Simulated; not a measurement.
# GaAs (F-43m): zone-centre modes under pressure, part 3 of 3

Aim: how do the optical modes of GaAs (F-43m) move with volume?

DFT LDA, scalar-relativistic, plane waves, PAW; PAW set soft_1.

So far, mean static dielectric tensor (ions relaxed, fixed cell): step 4 (modes at rest) 15.8.

### Step 8. Zone-centre modes of the member: 0.9 times the volume at rest

The zone-centre modes follow for 0.9 times the volume at rest, with the response to a field.

File input.yaml:

```yaml
crystal:
  lattice:
    - [0.0, 2.7048793238, 2.7048793238]
    - [2.7048793238, 0.0, 2.7048793238]
    - [2.7048793238, 2.7048793238, 0.0]
  atoms:
    - { symbol: Ga, position: [0.0, 0.0, 0.0] }
    - { symbol: As, position: [0.75, 0.75, 0.75] }
kpoints:
  mp_grid: { grid: [12, 12, 12] }
hamiltonian:
  xc: lda
  pseudopotentials: { kind: paw, paw: { folder: soft_1 }, xc_functional: pbe }
scf:
  occupations: { method: fixed }
output:
  eigenvalues: true
phonons:
  method: dfpt
  dielectric: true
  rigid_motions: translations
```

Launch:

```
$ dft run input.yaml --threads 4 --pin off --max-ram 10240MiB --backend cpu --events-out ev --progress --plain --runs-dir out
```

Numbers of over 12 decimals in the logs are rounded to 6 here.

The log of the run:

```text
[...]
Crystal: 2 atoms, lattice volume = 39.580 Å³
Basis set: ecut = 420 eV, 749 PW (Γ), exchange–correlation on 54×54×54 points (8 copies of the dense FFT grid, shifted against one another)
Bands: 18, of which v1, the nominal top of the filled ones, is band 14 counted from 1 (13 counted from 0)
Symmetry: 24 space group operations
k-points: 280 of 1728 (irreducible under 4 space group operations, time reversal used)
[...]
optical modes at Γ + LO–TO along q̂ = [1.0000, 0.0000, 0.0000]:
      ω (cm⁻¹)  modes    IR ((D/Å)²/amu)
[...]
optical modes at Γ + LO–TO along q̂ = [0.0000, 1.0000, 0.0000]:
      ω (cm⁻¹)  modes    IR ((D/Å)²/amu)
        305.14      2             4.4698
        321.24      1             2.2349
  optical modes at Γ + LO–TO along q̂ = [0.0000, 0.0000, 1.0000]:
      ω (cm⁻¹)  modes    IR ((D/Å)²/amu)
        305.14      2             4.4698
        321.24      1             2.2349
[key lines of the parts left out:]
SCF converged after 9 iterations
Free energy (F): -8481.182813 eV
Fermi energy:    9.499491 eV
```

Wall time 60 s (4 threads of Arm Neoverse V1, shared host); peak memory 1.2 GiB.

This step gave:

* sum-rule residual before enforcement: 1.31e-4 eV/Å²
* miss of the charge sum rule: 2.68e-5 e
* estimated error of the dielectric tensor: 0.03336
* estimated error of the Born charges: 0.01557 e
* highest optical mode at the zone centre (no LO-TO term): 305.1 cm⁻¹
* lowest optical zone-centre mode: 305.1 cm⁻¹
* mean high-frequency dielectric constant: 11.94
* largest Born charge (third of the trace): 1.870 e
* mean static dielectric constant: 13.24
* top of the zone-centre spectrum with the field: 321.2 cm⁻¹

Without the LO-TO term. Patterns of degenerate modes are one choice out of their space. The modes at Γ (shares of kinetic energy by element, %):

| mode | frequency (cm⁻¹) | symmetry | Ga % | As % |
| --- | --- | --- | --- | --- |
| 1 | 0.0 | acoustic | 48 | 52 |
| 2 | 0.0 | acoustic | 48 | 52 |
| 3 | 0.0 | acoustic | 48 | 52 |
| 4 | 305.1 | T2 | 52 | 48 |
| 5 | 305.1 | T2 | 52 | 48 |
| 6 | 305.1 | T2 | 52 | 48 |

Transverse modes. Infrared lines, with heights relative to the strongest:

| position (cm⁻¹) | label | relative intensity |
| --- | --- | --- |
| 305 | T2 | 100 |

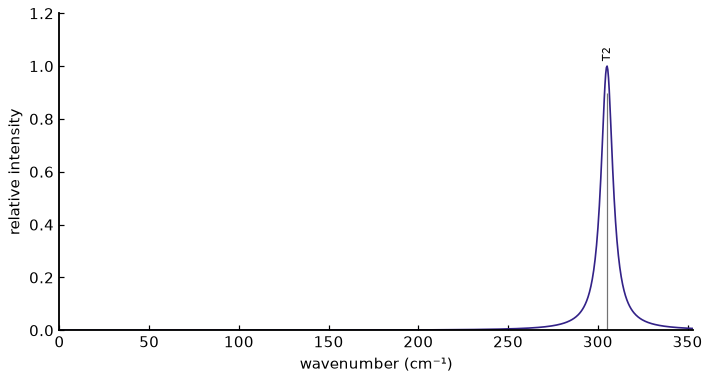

The infrared spectrum, broadened with Lorentzians of width 8 cm⁻¹; bars mark the lines.

The optical mode without the LO-TO term lies at 305.1 cm⁻¹.

The log warns of the k mesh: “the force constants stand on the 12×12×12 k-mesh, whose period is 11.13 times the interband length at k = (0.0000, 0.0000, 0.0000), direct gap 1.318 eV, under 14: take them and everything formed from them as unconverged”. So the frequencies of this run count as unconverged too.

### Step 9. All members side by side

The members are set side by side, also those not shown above.

Each row is one cell with its response, relaxed at fixed volume as far as symmetry leaves anything free; energies are extrapolated to zero smearing, and E0 is that at rest; shape and atoms are relaxed in each cell where symmetry leaves them free. State of the crystal along the series:

| volume ratio | V (Å³/atom) | pressure (GPa) | E - E0 (meV/atom) | gap on mesh (eV) | ε∞ | ε0 | largest Born charge in size, a third of the trace (e) | top mode with the field, highest of q along x, y and z (cm⁻¹) |
| --- | --- | --- | --- | --- | --- | --- | --- | --- |
| 0.9 | 19.79 | 9.981 | 62.13 | 1.086 | 11.94 | 13.24 | 1.87 | 321.2 |
| 0.92 | 20.23 | 7.513 | 38.18 | 1.13 | 12.23 | 13.62 | 1.908 | 313.7 |
| 0.94 | 20.67 | 5.309 | 20.64 | 0.9704 | 12.57 | 14.05 | 1.946 | 306.4 |
| 0.96 | 21.11 | 3.337 | 8.826 | 0.8052 | 12.95 | 14.55 | 1.984 | 299.3 |
| 0.98 | 21.55 | 1.577 | 2.129 | 0.6454 | 13.41 | 15.11 | 2.022 | 292.5 |
| 0.99 | 21.77 | 0.7677 | 0.5231 | 0.5675 | 13.68 | 15.44 | 2.041 | 289.1 |
| 1 | 21.99 | 0.003407 | 0 | 0.4909 | 13.97 | 15.79 | 2.06 | 285.8 |
| 1.02 | 22.43 | -1.402 | 1.956 | 0.3416 | 14.69 | 16.63 | 2.099 | 279.2 |
| 1.04 | 22.87 | -2.656 | 7.558 | 0.1974 | 15.71 | 17.79 | 2.138 | 272.5 |
| 1.06 | 23.31 | -3.774 | 16.42 | 0.05807 | - | - | - | - |

Without the LO-TO term; each mode is tracked from rest by its pattern, and modes that stay within 0.3 cm⁻¹ of each other stand once; shape and atoms are relaxed in each cell where symmetry leaves them free. Optical modes along the series:

| V (Å³/atom) | mode 4 T2 (cm⁻¹) |
| --- | --- |
| 19.79 | 305.1 |
| 20.23 | 297.3 |
| 20.67 | 289.7 |
| 21.11 | 282.5 |
| 21.55 | 275.5 |
| 21.77 | 272.1 |
| 21.99 | 268.8 |
| 22.43 | 262.3 |
| 22.87 | 256.1 |
| 23.31 | 249.4 |

From cubic fits (parabolas where under five rows exist) of ln ω and P against ln V through the rows within about 4 % of rest: γ = −d ln ω / d ln V and dω/dP = γ ω / B. Slopes at rest:

| mode | fitted frequency at rest (cm⁻¹) | Grüneisen parameter γ | dω/dP (cm⁻¹/GPa) |
| --- | --- | --- | --- |
| mode 4 T2 | 268.8 | 1.22 | 4.43 |
| longitudinal mode | 285.8 | 1.16 | 4.47 |

### Step 10. Outcome

```yaml
members: 10
highest_optical_mode_at_the_zone_centre_no_lo_to_term_at_rest: 268.8 cm⁻¹
bulk_modulus_at_rest: 74.3 GPa
mode_4_t2_gamma: 1.22
longitudinal_mode_gamma: 1.16
```

What this shows: The series spans -3.8 to 10.0 GPa, and the slope at rest gives a bulk modulus of 74 GPa. The transverse optical mode has γ = 1.22 and moves by 4.4 cm⁻¹ for each GPa, the longitudinal one has γ = 1.16 and moves by 4.5. ε∞ is 13.97 at rest, with d ln ε∞ / d ln V = 2.22. The gap on the mesh falls to 0.06 eV within the series; members under 0.15 eV ran without the field response. One k mesh and one cutoff serve the ground states and modes of all volumes; the field response picks its own mesh. With the field response the log warns that the k mesh is coarse for the force constants too, so the frequencies are to be taken as unconverged. These are harmonic frequencies at zero temperature: anharmonic shifts, linewidths and thermal expansion are left out. The PAW files were made for PBE; the program adapts parts of them to the functional of the run, but their partial waves stay those of PBE, an approximation that was not tested in this session. Only the zone centre was solved, so an instability at another wavevector cannot show here.

[Logs are printed without paths, hosts, clocks, repeated set-up lines and the standing remarks that a program may print on its own settings, such as how far it seeks lower states.]

[Hosts, paths, dates, database ids (printed as entryN), source tags and the programs' standing remarks are cut or masked in the printed files.]
